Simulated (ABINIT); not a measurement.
Positron calculation of LuH2 (part 1 of 2)

- system: LuH2 (Fm-3m, 3 atoms in the cell)
- method: Kohn-Sham DFT of a periodic cell, PBEsol, JTH PAW PBE v2.0, no spin polarisation (ABINIT 10.8.3)

The structure derives from an entry of the Crystallography Open Database.

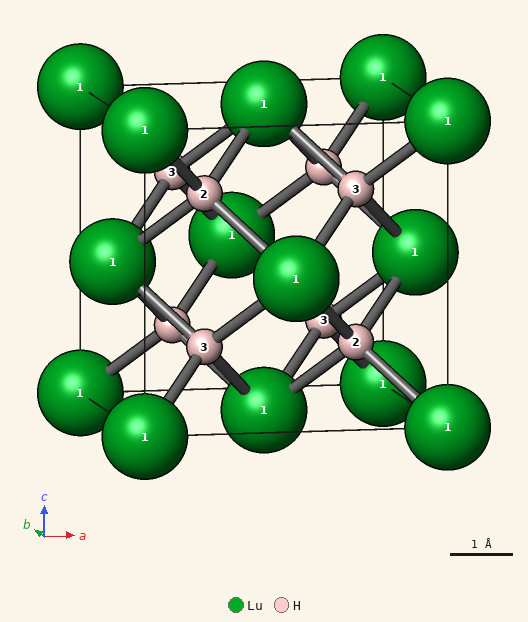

The structure as given in the input (ball-and-stick view of the cell 4 times as large as that of the calculation, set on its symmetry axes, seen slightly off an axis; atoms are numbered from 1 in the order of the input). An atom can appear more than once, as a periodic image. Near neighbours in the periodic cell (some may lie outside the picture): Lu has 8 H at 2.18 Å; H has 4 Lu at 2.18 Å.

## Input
```
# Datasets
ndtset 2

# Pseudopotentials
pp_dirpath "./"
pseudos "Lu.GGA_PBE-JTH.xml, H.GGA_PBE-JTH.xml"

# Structure
acell 3*1.0 Angstrom
rprim
     0.0000000000     2.5165000000     2.5165000000
     2.5165000000     0.0000000000     2.5165000000
     2.5165000000     2.5165000000     0.0000000000
ntypat 2
znucl 71 1
natom 3
typat 1 2 2
xred
            0.0            0.0            0.0
            3/4            3/4            3/4
            1/4            1/4            1/4

# Plane-wave basis
ecut 19.0
pawecutdg 38.0

# Exchange and correlation
ixc -116133

# SCF cycle
nstep 80

# Output
iomode 3
prteig 0
prtebands 0
prtwf 0

# Dataset 1: electrons
kptopt1 1
ngkpt1 6 6 6
nshiftk1 1
shiftk1 0.0 0.0 0.0
nband1 18
occopt1 3
tsmear1 0.05 eV
tolvrs1 1.0e-10
prtden1 1

# Dataset 2: positron in the electrons' density
positron2 1
ixcpositron2 1
getden2 1
kptopt2 0
nkpt2 1
kpt2 0.0 0.0 0.0
nband2 1
occopt2 2
occ2 1.0
posocc2 1.0
toldfe2 1.0e-7
nline2 10
nnsclo2 2
optforces2 0
optstress2 0
prtden2 0
```

Run on 1 thread of Intel Xeon (Granite Rapids), 128 GiB of memory available, shared host.

Command:
```bash
abinit run.abi > log 2>&1
```

## The program's output
```
.Version 10.8.3 of ABINIT
 DATASET    1 : space group Fm -3 m (#225); Bravais cF (face-center cubic)
================================================================================
 Values of the parameters that define the memory need for DATASET  1.
     intxc =       0    ionmov =       0      iscf =      17    lmnmax =      32
     lnmax =       8     mgfft =      30  mpssoang =       4    mqgrid =    3001
     natom =       3  nloc_mem =       2    nspden =       1   nspinor =       1
    nsppol =       1      nsym =      48    n1xccc =       1    ntypat =       2
    occopt =       3   xclevel =       2
       mpw =         869          nfft =       27000          nkpt =          16
 PAW method is used; the additional fine FFT grid is defined by:
   mgfftf=        40    nfftf =     64000
================================================================================
================================================================================

 DATASET    2 : space group Fm -3 m (#225); Bravais cF (face-center cubic)
================================================================================
 Values of the parameters that define the memory need for DATASET  2.
     intxc =       0    ionmov =       0      iscf =      17    lmnmax =      32
     lnmax =       8     mgfft =      30  mpssoang =       4    mqgrid =    3001
     natom =       3  nloc_mem =       2    nspden =       1   nspinor =       1
    nsppol =       1      nsym =      48    n1xccc =       1    ntypat =       2
    occopt =       2   xclevel =       2
       mpw =         435          nfft =       27000          nkpt =           1
 PAW method is used; the additional fine FFT grid is defined by:
   mgfftf=        40    nfftf =     64000
================================================================================
================================================================================

--------------------------------------------------------------------------------
------------- Echo of variables that govern the present computation ------------
--------------------------------------------------------------------------------
 -outvars: echo values of preprocessed input variables --------
            acell      1.8897261259E+00  1.8897261259E+00  1.8897261259E+00 Bohr
              amu      1.74967000E+02  1.00794000E+00
             ecut      1.90000000E+01 Hartree
           getden1          0
           getden2          1
              ixc     -116133
           jdtset        1    2
           kptopt1          1
           kptopt2          0
         kptrlatt        6    0    0      0    6    0      0    0    6
          kptrlen1     4.03517199E+01
          kptrlen2     3.00000000E+01
            natom           3
            nband1         18
            nband2          1
           ndtset           2
            ngfft          30      30      30
          ngfftdg          40      40      40
             nkpt1         16
             nkpt2          1
            nline1          4
            nline2         10
           nnsclo1          0
           nnsclo2          2
            nstep          80
             nsym          48
           ntypat           2
           occopt1          3
           occopt2          2
        optforces1          2
        optforces2          0
        optstress1          1
        optstress2          0
        pawecutdg      3.80000000E+01 Hartree
         positron1          0
         positron2          1
           prtden1          1
           prtden2          0
        prtebands           0
           prteig           0
            prtwf           0
            rprim      0.0000000000E+00  2.5165000000E+00  2.5165000000E+00
                       2.5165000000E+00  0.0000000000E+00  2.5165000000E+00
                       2.5165000000E+00  2.5165000000E+00  0.0000000000E+00
           shiftk1     0.00000000E+00  0.00000000E+00  0.00000000E+00
           shiftk2     5.00000000E-01  5.00000000E-01  5.00000000E-01
          spgroup         225
           toldfe1     0.00000000E+00 Hartree
           toldfe2     1.00000000E-07 Hartree
           tolvrs1     1.00000000E-10
           tolvrs2     0.00000000E+00
           tsmear1     1.83746611E-03 Hartree
           tsmear2     1.00000000E-02 Hartree
            typat      1  2  2
           useylm           1
           xangst      0.0000000000E+00  0.0000000000E+00  0.0000000000E+00
                       3.7747500000E+00  3.7747500000E+00  3.7747500000E+00
                       1.2582500000E+00  1.2582500000E+00  1.2582500000E+00
            xcart      0.0000000000E+00  0.0000000000E+00  0.0000000000E+00
                       7.1332436938E+00  7.1332436938E+00  7.1332436938E+00
                       2.3777478979E+00  2.3777478979E+00  2.3777478979E+00
             xred      0.0000000000E+00  0.0000000000E+00  0.0000000000E+00
                       7.5000000000E-01  7.5000000000E-01  7.5000000000E-01
                       2.5000000000E-01  2.5000000000E-01  2.5000000000E-01
            znucl       71.00000    1.00000

================================================================================

 chkinp: Checking input parameters for consistency, jdtset=   1.

 chkinp: Checking input parameters for consistency, jdtset=   2.

================================================================================
== DATASET  1 ==================================================================

--- !DatasetInfo
iteration_state: {dtset: 1, }
dimensions: {natom: 3, nkpt: 16, mband: 18, nsppol: 1, nspinor: 1, nspden: 1, mpw: 869, }
cutoff_energies: {ecut:  19.0, pawecutdg:  38.0, }
electrons: {nelect:   2.70000000E+01, charge:   0.00000000E+00, occopt:   3.00000000E+00, tsmear:   1.83746611E-03, }
meta: {optdriver: 0, ionmov: 0, optcell: 0, iscf: 17, paral_kgb: 0, }
...

 Real(R)+Recip(G) space primitive vectors, cartesian coordinates (Bohr,Bohr^-1):
 R(1)=  0.0000000  4.7554958  4.7554958  G(1)= -0.1051415  0.1051415  0.1051415
 R(2)=  4.7554958  0.0000000  4.7554958  G(2)=  0.1051415 -0.1051415  0.1051415
 R(3)=  4.7554958  4.7554958  0.0000000  G(3)=  0.1051415  0.1051415 -0.1051415
 Unit cell volume ucvol=  2.1508860E+02 bohr^3
 Angles (23,13,12)=  6.00000000E+01  6.00000000E+01  6.00000000E+01 degrees

 Coarse grid specifications (used for wave-functions):

 getcut: wavevector=  0.0000  0.0000  0.0000  ngfft=  30  30  30
         ecut(hartree)=     19.000   => boxcut(ratio)=   2.27589

 getcut : COMMENT -
  Note that boxcut > 2.2 ; recall that boxcut=Gcut(box)/Gcut(sphere) = 2
  is sufficient for exact treatment of convolution.
  Such a large boxcut is a waste : you could raise ecut
  e.g. ecut=   24.603376 Hartrees makes boxcut=2

 Fine grid specifications (used for densities):

 getcut: wavevector=  0.0000  0.0000  0.0000  ngfft=  40  40  40
         ecut(hartree)=     38.000   => boxcut(ratio)=   2.14335

--- Pseudopotential description ------------------------------------------------
- pspini: atom type   1  psp file is ./Lu.GGA_PBE-JTH.xml
 Pseudopotential format is: paw10
 basis_size (lnmax)=  8 (lmn_size= 32), orbitals=   0   0   1   1   2   2   3   3
 Spheres core radius: rc_sph= 2.50723334
 Shapefunction is SIN type: shapef(r)=[sin(pi*r/rshp)/(pi*r/rshp)]**2
 Radius for shape functions =  2.31030136
 Compensation charge density is not taken into account in XC energy/potential

- pspini: atom type   2  psp file is ./H.GGA_PBE-JTH.xml
 Pseudopotential format is: paw10
 basis_size (lnmax)=  3 (lmn_size=  5), orbitals=   0   0   1
 Spheres core radius: rc_sph= 0.99495033
 Shapefunction is SIN type: shapef(r)=[sin(pi*r/rshp)/(pi*r/rshp)]**2
 Radius for shape functions =  0.79672474
 Compensation charge density is not taken into account in XC energy/potential

   2.03109159E+03                                ecore*ucvol(ha*bohr**3)
--------------------------------------------------------------------------------

================================================================================

--- !BeginCycle
iteration_state: {dtset: 1, }
solver: {iscf: 17, nstep: 80, nline: 4, wfoptalg: 10, }
tolerances: {tolvrs: 1.00E-10, }
...

     iter   Etot(hartree)      deltaE(h)  residm     nres2
 ETOT  1  -276.17922949450    -2.762E+02 2.437E+01 1.586E+01
 ETOT  2  -278.85947712581    -2.680E+00 5.858E-01 4.547E+00
 ETOT  3  -278.87665948715    -1.718E-02 3.334E-01 1.953E+00
 ETOT  4  -278.87562529071     1.034E-03 5.524E-02 8.711E-02
 ETOT  5  -278.87564354541    -1.825E-05 3.086E-03 6.222E-03
 ETOT  6  -278.87567253645    -2.899E-05 5.104E-03 3.265E-03
 ETOT  7  -278.87570301565    -3.048E-05 2.495E-03 6.507E-03
 ETOT  8  -278.87565798121     4.503E-05 1.198E-03 7.689E-04
 ETOT  9  -278.87566263724    -4.656E-06 1.410E-03 4.893E-04
 ETOT 10  -278.87567395380    -1.132E-05 6.510E-04 3.739E-04
 ETOT 11  -278.87567470824    -7.544E-07 5.654E-04 3.572E-04
 ETOT 12  -278.87567596640    -1.258E-06 3.240E-04 8.789E-04
 ETOT 13  -278.87567434914     1.617E-06 3.247E-04 8.684E-05
 ETOT 14  -278.87567452821    -1.791E-07 3.084E-04 1.615E-04
 ETOT 15  -278.87567421341     3.148E-07 4.356E-04 6.899E-05
 ETOT 16  -278.87567371192     5.015E-07 3.568E-04 1.212E-05
 ETOT 17  -278.87567359611     1.158E-07 4.724E-04 1.096E-05
 ETOT 18  -278.87567363152    -3.541E-08 3.903E-04 1.966E-06
 ETOT 19  -278.87567364536    -1.385E-08 4.375E-04 3.694E-07
 ETOT 20  -278.87567365575    -1.039E-08 4.226E-04 6.453E-07
 ETOT 21  -278.87567365289     2.865E-09 5.001E-04 1.128E-07
 ETOT 22  -278.87567365326    -3.732E-10 3.507E-04 7.434E-08
 ETOT 23  -278.87567365331    -5.190E-11 4.610E-04 7.989E-08
 ETOT 24  -278.87567365324     6.679E-11 2.852E-04 3.708E-08
 ETOT 25  -278.87567365299     2.514E-10 3.469E-04 8.790E-10
 ETOT 26  -278.87567365300    -1.228E-11 1.917E-04 2.458E-09
 ETOT 27  -278.87567365304    -3.104E-11 2.355E-04 5.322E-09
 ETOT 28  -278.87567365303     4.889E-12 1.219E-04 4.326E-10
 ETOT 29  -278.87567365303     4.036E-12 1.499E-04 1.090E-10
 ETOT 30  -278.87567365303    -2.387E-12 7.808E-05 9.046E-10
 ETOT 31  -278.87567365303     1.364E-12 1.007E-04 8.972E-10
 ETOT 32  -278.87567365303     1.137E-13 5.548E-05 7.005E-10
 ETOT 33  -278.87567365303    -2.274E-13 8.755E-05 7.214E-10
 ETOT 34  -278.87567365303     1.137E-12 3.182E-05 2.057E-10
 ETOT 35  -278.87567365303    -1.535E-12 5.617E-05 9.593E-10
 ETOT 36  -278.87567365302     3.752E-12 1.971E-05 4.189E-11

 At SCF step   36       nres2   =  4.19E-11 < tolvrs=  1.00E-10 =>converged.

 Cartesian components of stress tensor (hartree/bohr^3)
  sigma(1 1)=  1.41219359E-04  sigma(3 2)=  0.00000000E+00
  sigma(2 2)=  1.41219359E-04  sigma(3 1)=  0.00000000E+00
  sigma(3 3)=  1.41219359E-04  sigma(2 1)=  0.00000000E+00

--- !ResultsGS
iteration_state: {dtset: 1, }
comment   : Summary of ground state results
lattice_vectors:
- [  0.0000000,   4.7554958,   4.7554958, ]
- [  4.7554958,   0.0000000,   4.7554958, ]
- [  4.7554958,   4.7554958,   0.0000000, ]
lattice_lengths: [   6.72529,    6.72529,    6.72529, ]
lattice_angles: [ 60.000,  60.000,  60.000, ] # degrees, (23, 13, 12)
lattice_volume:   2.1508860E+02
convergence: {deltae:  3.752E-12, res2:  4.189E-11, residm:  1.971E-05, diffor: null, }
etotal    :  -2.78875674E+02
entropy   :   0.00000000E+00
fermie    :   2.30989752E-01
cartesian_stress_tensor: # hartree/bohr^3
- [  1.41219359E-04,   0.00000000E+00,   0.00000000E+00, ]
- [  0.00000000E+00,   1.41219359E-04,   0.00000000E+00, ]
- [  0.00000000E+00,   0.00000000E+00,   1.41219359E-04, ]
pressure_GPa:  -4.1548E+00
xred      :
- [  0.0000E+00,   0.0000E+00,   0.0000E+00, Lu]
- [  7.5000E-01,   7.5000E-01,   7.5000E-01,  H]
- [  2.5000E-01,   2.5000E-01,   2.5000E-01,  H]
cartesian_forces: # hartree/bohr
- [ -0.00000000E+00,  -0.00000000E+00,  -0.00000000E+00, ]
- [ -0.00000000E+00,  -0.00000000E+00,  -0.00000000E+00, ]
- [ -0.00000000E+00,  -0.00000000E+00,  -0.00000000E+00, ]
force_length_stats: {min:   0.00000000E+00, max:   0.00000000E+00, mean:   0.00000000E+00, }
...

 Integrated electronic density in atomic spheres:
 ------------------------------------------------
 Atom  Sphere_radius  Integrated_density
    1        2.50723         22.73180046
    2        0.99495          0.46190962
    3        0.99495          0.46190962

================================================================================

 ----iterations are completed or convergence reached----
```

Run time: the ABINIT run behind this (3 atoms in its input) took 19 s on one thread of Intel Xeon 6975P-C (Granite Rapids). The machine was shared, so the time is rough.
